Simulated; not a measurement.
**AlN (singlet): correlated methods under varied settings**

What do other methods, bases and active spaces give for AlN (singlet) at this geometry, and how long do they take?

Program: an electronic-structure code, Gaussian basis. Level of theory: the settings change from run to run. These are calculated values, not measurements.

## 1. The system

The geometry is a PBE0/def2-TZVP stationary point (not a proven minimum).

2 atoms, charge 0, spin multiplicity 1.

Atoms are counted from 1 here; the program's logs count them from 0.

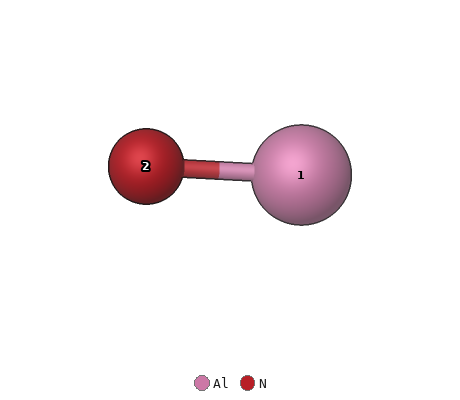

The structure; aluminium pink, nitrogen red; atoms are numbered from 1 in the order of the file.

## 2. NEVPT2(2,2)/6-31G*

File in.yaml:

```yaml
crystal:
  periodic: [false, false, false]
  atoms:
    - {symbol: Al, position_ang: [0.000000, 0.000000, 0.000000]}
    - {symbol: N, position_ang: [0.000000, 0.000000, 1.668087]}
basis:
  gaussian: {orbitals: "6-31G*"}
correlation: {method: sc_nevpt2, electrons: all, active_space: {window: {electrons: 2, orbitals: 2}}}
```

Started as:

```
$ dft run in.yaml --threads 1 --pin off --events-out ev --progress --plain --max-ram 2393MiB
```

Output:

```text
Functional definition: HF
  name "HF"
  cite "Fock, Z. Phys. 61, 126 (1930) doi:10.1007/BF01340294"
  parent pbe
  exchange = exact_x
  correlation = 0
300 factors; integrals over basis functions are off by at most 7.7e-4 eV
mean field evaluation 1: about -8049.7091 eV, gradient 5.2e1 eV
mean field evaluation 2: about -8049.7153 eV, gradient 5.2e1 eV
mean field evaluation 4: about -8057.9945 eV, gradient 4.5e0 eV
mean field evaluation 8: about -8058.5607 eV, gradient 2.7e-1 eV
mean field evaluation 16: about -8058.8132 eV, gradient 2.2e0 eV
mean field evaluation 32: about -8058.5621 eV, gradient 2.4e-5 eV
mean field evaluation 64: about -8058.8536 eV, gradient 5.2e-5 eV
mean field evaluation 96: about -8057.5640 eV, gradient 7.8e0 eV
mean field evaluation 128: about -8058.5621 eV, gradient 1.7e-2 eV
mean field -8058.88223288 eV, -296.1584595518 hartree, gradient 1.8e-6 eV, S^2 0.000000; 12 other end points of the search recorded, 0 dependent functions left out; unrestricted orbitals would lower it
reference -8058.85364852 eV, -296.1574090960 hartree; 10, 10 occupied and 24, 24 virtual orbitals, 300 factors
state -8059.85251577 eV, -296.1941167905 hartree
state -8059.85251577 eV, -296.1941167905 hartree; corrected -8065.52170897 eV, -296.4024557977 hartree
Total energy: -8065.52170897 eV, -296.4024557977 hartree
```

It took 1.9 s on 1 thread of Arm Neoverse V2, shared host.

From the report: 4 determinants; active occupations 1.62, 0.38.

## 3. HF/def2-SVPD

File in.yaml:

```yaml
crystal:
  periodic: [false, false, false]
  atoms:
    - {symbol: Al, position_ang: [0.000000, 0.000000, 0.000000]}
    - {symbol: N, position_ang: [0.000000, 0.000000, 1.668087]}
basis:
  gaussian: {orbitals: def2-SVPD}
magnetization: {spin_polarized: true, initial_magnetization: 0}
hamiltonian: {xc: hf}
output: {forces: true, orbitals: {seedname: orbitals}}
```

Same command.

Output (excerpt; [...] marks lines left out):

```text
Functional definition: HF
  name "HF"
  cite "Fock, Z. Phys. 61, 126 (1930) doi:10.1007/BF01340294"
  parent pbe
[...]
406 factors; integrals over basis functions are off by at most 6.8e-4 eV
[...]
mean field -8057.76966288 eV, -296.1175733583 hartree, gradient 5.5e-6 eV, S^2 1.221903; 14 other end points of the search recorded, 0 dependent functions left out
[...]
reference -8057.76966288 eV, -296.1175733583 hartree; 10, 10 occupied and 34, 34 virtual orbitals, 406 factors
Total energy: -8057.76966288 eV, -296.1175733583 hartree
Atom 0 at     0.000000     0.000000     0.000000 Å, force    -0.000000    -0.000000    -5.411810 eV/Å
Atom 1 at     0.000000     0.000000     1.668087 Å, force     0.000000     0.000000     5.411810 eV/Å
Dipole moment:    -0.148730    -0.124362    -0.241194 e Å
```

Wall time 1.9 s (1 thread of Arm Neoverse V2, shared host).

From the report: ⟨S²⟩ of the determinant 1.222 (pure singlet: 0.00). The determinant is far from a pure spin state, so its energy mixes those of several spin states (harmless only where they are near-degenerate, as at dissociation).

## 4. CCSD(T)/cc-pVTZ

File in.yaml:

```yaml
crystal:
  periodic: [false, false, false]
  atoms:
    - {symbol: Al, position_ang: [0.000000, 0.000000, 0.000000]}
    - {symbol: N, position_ang: [0.000000, 0.000000, 1.668087]}
basis:
  gaussian: {orbitals: cc-pVTZ}
magnetization: {spin_polarized: true, initial_magnetization: 0}
hamiltonian: {xc: {name: PBE0}}
correlation: {method: ccsd_t, electrons: outside_noble_gas}
```

Launched as before.

Output (excerpt; [...] marks lines left out):

```text
Functional definition: PBE0
  name "PBE0"
  cite "Adamo & Barone, J. Chem. Phys. 110, 6158 (1999) doi:10.1063/1.478522"
  cite "Perdew, Burke & Ernzerhof, Phys. Rev. Lett. 77, 3865 (1996) doi:10.1103/PhysRevLett.77.3865"
  parent pbe
[...]
396 factors; integrals over basis functions are off by at most 1.3e-3 eV
[...]
mean field -8078.25333626 eV, -296.8703344707 hartree, gradient 2.0e-6 eV, S^2 1.017359; 12 other end points of the search recorded, 0 dependent functions left out
6 core orbitals not correlated: weight in the atoms' cores, before any rotation towards them, 1.000 or more for the frozen orbitals, at most 0.000 for the correlated occupied ones
reference -8061.33573097 eV, -296.2486239434 hartree; 4, 4 occupied and 54, 54 virtual orbitals, 396 factors
second order -6.19717277 eV of doubles, -0.18820135 eV of singles
cycle   1  -6.16249265 eV  change    2.2e-1 eV  update   1.0e-1
[...]
cycle  15  -6.54725680 eV  change    2.0e-6 eV  update   8.0e-6
perturbative correction -0.42670570 eV, -0.0156811453 hartree
WARN: in the space of 8 natural orbitals, full CI finds another state of this spin 0.410 eV below this run's state, or below the method's energy where it doesn't find this run's state
WARN: the results are in doubt because among natural orbitals full CI differs from the method by +0.543 eV
Total energy: -8068.30969347 eV, -296.5049123383 hartree
In doubt: among natural orbitals full CI differs from the method by +0.543 eV
```

Run time: 13 s. Hardware: 1 thread of Arm Neoverse V2, shared host.

From the report: ⟨S²⟩ of the determinant 1.017 (pure singlet: 0.00); correlation -6.9740 eV; T1 0.009; largest double amplitude 0.09. The determinant is far from a pure spin state, so its energy mixes those of several spin states (harmless only where they are near-degenerate, as at dissociation). The orbitals are Kohn-Sham ones, so correlation energy and T1 don't compare with those on Hartree-Fock orbitals. Mind the lines of doubt at the end of the log.

## 5. NEVPT2(4,5)/def2-mTZVP

File in.yaml:

```yaml
crystal:
  periodic: [false, false, false]
  atoms:
    - {symbol: Al, position_ang: [0.000000, 0.000000, 0.000000]}
    - {symbol: N, position_ang: [0.000000, 0.000000, 1.668087]}
basis:
  gaussian: {orbitals: def2-mTZVP}
correlation: {method: sc_nevpt2, electrons: outside_noble_gas, active_space: {window: {electrons: 4, orbitals: 5}}}
accuracy: high
output: {forces: true}
```

Same command.

Output (excerpt; [...] marks lines left out):

```text
Functional definition: HF
  name "HF"
  cite "Fock, Z. Phys. 61, 126 (1930) doi:10.1007/BF01340294"
  parent pbe
[...]
657 factors; integrals over basis functions are off by at most 3.3e-9 eV
[...]
mean field -8059.85046543 eV, -296.1940414417 hartree, gradient 2.1e-8 eV, S^2 0.000000; 12 other end points of the search recorded, 0 dependent functions left out; unrestricted orbitals would lower it
reference -8059.82928683 eV, -296.1932631425 hartree; 10, 10 occupied and 31, 31 virtual orbitals, 657 factors
state -8062.15160515 eV, -296.2786067665 hartree
state -8062.15160515 eV, -296.2786067665 hartree; corrected -8066.38718516 eV, -296.4342614611 hartree
state -8061.16207425 eV, -296.2422421769 hartree
state -8061.16207425 eV, -296.2422421769 hartree; corrected -8064.43557187 eV, -296.3625409955 hartree
state -8062.15160515 eV, -296.2786067665 hartree; corrected -8066.38718516 eV, -296.4342614611 hartree
the orbitals are reached from a further start. From the first start the search ends at -8061.16174817 eV, -296.2422301934 hartree
[...]
Total energy: -8066.38718516 eV, -296.4342614611 hartree
Atom 0 at     0.000000     0.000000     0.000000 Å, force    -0.000000     0.000000     3.245528 eV/Å
Atom 1 at     0.000000     0.000000     1.668087 Å, force     0.000000    -0.000000    -3.245528 eV/Å
Dipole moment:     0.495337    -0.003674    -0.937338 e Å
```

Run time: 5.5 s. Hardware: 1 thread of Arm Neoverse V2, shared host.

From the report: 100 determinants; active occupations 1.83, 1.70, 0.32, 0.14, 0.01.

## 6. CISD/6-31++G**

File in.yaml:

```yaml
crystal:
  periodic: [false, false, false]
  atoms:
    - {symbol: Al, position_ang: [0.000000, 0.000000, 0.000000]}
    - {symbol: N, position_ang: [0.000000, 0.000000, 1.668087]}
basis:
  gaussian: {orbitals: "6-31++G**"}
correlation: {active_space: {ras: {orbitals: [4, 0, 32], electrons: 8, max_holes: 2, max_particles: 2}, fixed_orbitals: true}}
output: {forces: true}
```

Same command.

Output (excerpt; [...] marks lines left out):

```text
Functional definition: HF
  name "HF"
  cite "Fock, Z. Phys. 61, 126 (1930) doi:10.1007/BF01340294"
  parent pbe
[...]
354 factors; integrals over basis functions are off by at most 7.2e-4 eV
[...]
mean field -8058.98915645 eV, -296.1623889205 hartree, gradient 2.2e-6 eV, S^2 0.000000; 15 other end points of the search recorded, 0 dependent functions left out
reference -8058.98915645 eV, -296.1623889205 hartree; 10, 10 occupied and 32, 32 virtual orbitals, 354 factors
state -8064.33071104 eV, -296.3586874309 hartree
[...]
Total energy: -8064.33071104 eV, -296.3586874309 hartree
Atom 0 at     0.000000     0.000000     0.000000 Å, force     0.000000    -0.000000     1.653026 eV/Å
Atom 1 at     0.000000     0.000000     1.668087 Å, force    -0.000000     0.000000    -1.653026 eV/Å
Dipole moment:    -0.764237    -0.000000    -1.433760 e Å
```

It took 1.4 s on 1 thread of Arm Neoverse V2, shared host.

From the report: 11,717 determinants.

## 7. HF/def2-mTZVP

File in.yaml:

```yaml
crystal:
  periodic: [false, false, false]
  atoms:
    - {symbol: Al, position_ang: [0.000000, 0.000000, 0.000000]}
    - {symbol: N, position_ang: [0.000000, 0.000000, 1.668087]}
basis:
  gaussian: {orbitals: def2-mTZVP}
magnetization: {spin_polarized: false}
hamiltonian: {xc: hf}
output: {forces: true, orbitals: {seedname: orbitals}}
```

Same command.

Output (excerpt; [...] marks lines left out):

```text
Functional definition: HF
  name "HF"
  cite "Fock, Z. Phys. 61, 126 (1930) doi:10.1007/BF01340294"
  parent pbe
[...]
347 factors; integrals over basis functions are off by at most 1.1e-3 eV
[...]
mean field -8059.85043735 eV, -296.1940404098 hartree, gradient 9.8e-6 eV, S^2 0.000000; 5 other end points of the search recorded, 0 dependent functions left out
[...]
reference -8059.85043735 eV, -296.1940404098 hartree; 10, 10 occupied and 31, 31 virtual orbitals, 347 factors
Total energy: -8059.85043735 eV, -296.1940404098 hartree
Atom 0 at     0.000000     0.000000     0.000000 Å, force    -0.000001    -0.000000    -5.360354 eV/Å
Atom 1 at     0.000000     0.000000     1.668087 Å, force     0.000001     0.000000     5.360354 eV/Å
Dipole moment:     0.349651     0.000000    -0.253837 e Å
```

Run time: 0.42 s. Hardware: 1 thread of Arm Neoverse V2, shared host.

## 8. CISD/def2-TZVP

File in.yaml:

```yaml
crystal:
  periodic: [false, false, false]
  atoms:
    - {symbol: Al, position_ang: [0.000000, 0.000000, 0.000000]}
    - {symbol: N, position_ang: [0.000000, 0.000000, 1.668087]}
basis:
  gaussian: {orbitals: def2-TZVP}
correlation: {active_space: {ras: {orbitals: [4, 0, 58], electrons: 8, max_holes: 2, max_particles: 2}, fixed_orbitals: true}}
output: {forces: true}
```

Launched as before.

Output (excerpt; [...] marks lines left out):

```text
Functional definition: HF
  name "HF"
  cite "Fock, Z. Phys. 61, 126 (1930) doi:10.1007/BF01340294"
  parent pbe
[...]
421 factors; integrals over basis functions are off by at most 1.4e-3 eV
[...]
mean field -8060.08770734 eV, -296.2027599212 hartree, gradient 3.8e-6 eV, S^2 0.000000; 14 other end points of the search recorded, 0 dependent functions left out
reference -8060.08770734 eV, -296.2027599212 hartree; 10, 10 occupied and 58, 58 virtual orbitals, 421 factors
state -8066.22381188 eV, -296.4282576036 hartree
[...]
Total energy: -8066.22381188 eV, -296.4282576036 hartree
Atom 0 at     0.000000     0.000000     0.000000 Å, force    -0.000001     0.000000     0.986460 eV/Å
Atom 1 at     0.000000     0.000000     1.668087 Å, force     0.000001    -0.000000    -0.986460 eV/Å
Dipole moment:    -0.742126    -0.000000    -1.209232 e Å
```

It took 5 s on 1 thread of Arm Neoverse V2, shared host; peak memory 0.51 GiB.

From the report: 37,747 determinants.

## 9. CCSD on RHF/def2-mTZVP

File in.yaml:

```yaml
crystal:
  periodic: [false, false, false]
  atoms:
    - {symbol: Al, position_ang: [0.000000, 0.000000, 0.000000]}
    - {symbol: N, position_ang: [0.000000, 0.000000, 1.668087]}
basis:
  gaussian: {orbitals: def2-mTZVP}
magnetization: {spin_polarized: false}
correlation: {method: ccsd, electrons: outside_noble_gas}
accuracy: high
```

Launched as before.

Output (excerpt; [...] marks lines left out):

```text
Functional definition: HF
  name "HF"
  cite "Fock, Z. Phys. 61, 126 (1930) doi:10.1007/BF01340294"
  parent pbe
[...]
657 factors; integrals over basis functions are off by at most 3.3e-9 eV
[...]
mean field -8059.85046543 eV, -296.1940414417 hartree, gradient 2.1e-8 eV, S^2 0.000000; 12 other end points of the search recorded, 0 dependent functions left out; unrestricted orbitals would lower it
[...]
determinant -8059.85046543 eV, -296.1940414417 hartree, with singles and doubles -8065.44885924 eV, -296.3997786193 hartree
determinant -8059.82928683 eV, -296.1932631425 hartree, with singles and doubles -8065.17819346 eV, -296.3898318354 hartree
determinant -8059.53521714 eV, -296.1824562809 hartree, with singles and doubles -8066.64045343 eV, -296.4435688983 hartree
[...]
unrestricted determinant -8061.68190210 eV, -296.2613454978 hartree, S^2 1.2035
6 core orbitals not correlated: weight in the atoms' cores, before any rotation towards them, 1.000 or more for the frozen orbitals, at most 0.000 for the correlated occupied ones
reference -8059.53521714 eV, -296.1824562809 hartree; 4, 4 occupied and 31, 31 virtual orbitals, 657 factors
second order -5.99006710 eV of doubles, -0.00000000 eV of singles
cycle   1  -7.10875168 eV  change   -3.5e-3 eV  update   4.7e-3
[...]
cycle  25  -7.11422817 eV  change  -5.2e-10 eV  update  6.1e-10
WARN: the results are in doubt because among natural orbitals full CI differs from the method by -0.263 eV
Total energy: -8066.64944531 eV, -296.4438993437 hartree
In doubt: among natural orbitals full CI differs from the method by -0.263 eV
```

Wall time 3.6 s (1 thread of Arm Neoverse V2, shared host).

From the report: correlation -7.1142 eV; T1 0.126; largest double amplitude 0.23. The program marks this result as in doubt; its last lines say why.

## 10. NEVPT2(6,6)/6-31G*

File in.yaml:

```yaml
crystal:
  periodic: [false, false, false]
  atoms:
    - {symbol: Al, position_ang: [0.000000, 0.000000, 0.000000]}
    - {symbol: N, position_ang: [0.000000, 0.000000, 1.668087]}
basis:
  gaussian: {orbitals: "6-31G*"}
correlation: {method: sc_nevpt2, electrons: outside_noble_gas, active_space: {window: {electrons: 6, orbitals: 6}, states: [{multiplicity: 1, weights: [0.5, 1, 0.5]}, {multiplicity: 3, weights: [1]}]}}
output: {forces: true}
```

Launched as before.

Output (excerpt; [...] marks lines left out):

```text
Functional definition: HF
  name "HF"
  cite "Fock, Z. Phys. 61, 126 (1930) doi:10.1007/BF01340294"
  parent pbe
[...]
537 factors; integrals over basis functions are off by at most 1.4e-7 eV
[...]
mean field -8058.88230147 eV, -296.1584620725 hartree, gradient 2.0e-6 eV, S^2 0.000000; 12 other end points of the search recorded, 0 dependent functions left out; unrestricted orbitals would lower it
reference -8058.85371689 eV, -296.1574116085 hartree; 10, 10 occupied and 24, 24 virtual orbitals, 537 factors
state -8062.17991661 eV, -296.2796471937 hartree
state -8061.18895378 eV, -296.2432299813 hartree
state -8061.14250371 eV, -296.2415229729 hartree
state -8062.17991661 eV, -296.2796471937 hartree; corrected -8065.54480015 eV, -296.4033043829 hartree
state -8061.18895378 eV, -296.2432299813 hartree; corrected -8064.92513016 eV, -296.3805319309 hartree
state -8061.14250371 eV, -296.2415229729 hartree; corrected -8064.92524840 eV, -296.3805362762 hartree
state -8062.11215978 eV, -296.2771571760 hartree
state -8062.11215978 eV, -296.2771571760 hartree; corrected -8065.73131099 eV, -296.4101585300 hartree
[...]
Total energy: -8065.29715514 eV, -296.3942035968 hartree
Atom 0 at     0.000000     0.000000     0.000000 Å, force    -0.000000    -0.000000    -3.147720 eV/Å
Atom 1 at     0.000000     0.000000     1.668087 Å, force     0.000000     0.000000     3.147720 eV/Å
Dipole moment:     0.000000    -0.000000    -0.605314 e Å
```

It took 2.6 s on 1 thread of Arm Neoverse V2, shared host.

From the report: 208 determinants; active occupations (of the averaged states) 1.88, 1.59, 1.42, 0.93, 0.10, 0.08.

## 11. The runs in one table

 † marks a result that the program doubts.

| level | correlated | functions | energy (eV) | time |
| --- | --- | --- | --- | --- |
| NEVPT2(2,2)/6-31G* | all | 34 | -8065.5217 | 1.9 s |
| HF/def2-SVPD |  | 44 | -8057.7697 | 1.9 s |
| CCSD(T)/cc-pVTZ (on PBE0 orbitals) † | outside noble gas | 64 | -8068.3097 | 13 s |
| NEVPT2(4,5)/def2-mTZVP | outside noble gas | 41 | -8066.3872 | 5.5 s |
| CISD/6-31++G** | outside noble gas | 42 | -8064.3307 | 1.4 s |
| HF/def2-mTZVP |  | 41 | -8059.8504 | 0.42 s |
| CISD/def2-TZVP | outside noble gas | 68 | -8066.2238 | 5 s |
| CCSD on RHF/def2-mTZVP † | outside noble gas | 41 | -8066.6494 | 3.6 s |
| NEVPT2(6,6)/6-31G* (mean of several states) | outside noble gas | 34 | -8065.2972 | 2.6 s |

## 12. What came out

| quantity | value |
| --- | --- |
| runs | 9 |
| quickest | HF/def2-mTZVP, 0.42 s |
| slowest | CCSD(T)/cc-pVTZ (on PBE0 orbitals) †, 13 s |

In words: Total energies in different bases, with other cores or another treatment of relativity can't be set against each other. CCSD(T)/cc-pVTZ (on PBE0 orbitals) † took 30 times as long as HF/def2-mTZVP; the jobs differ in more than the method.
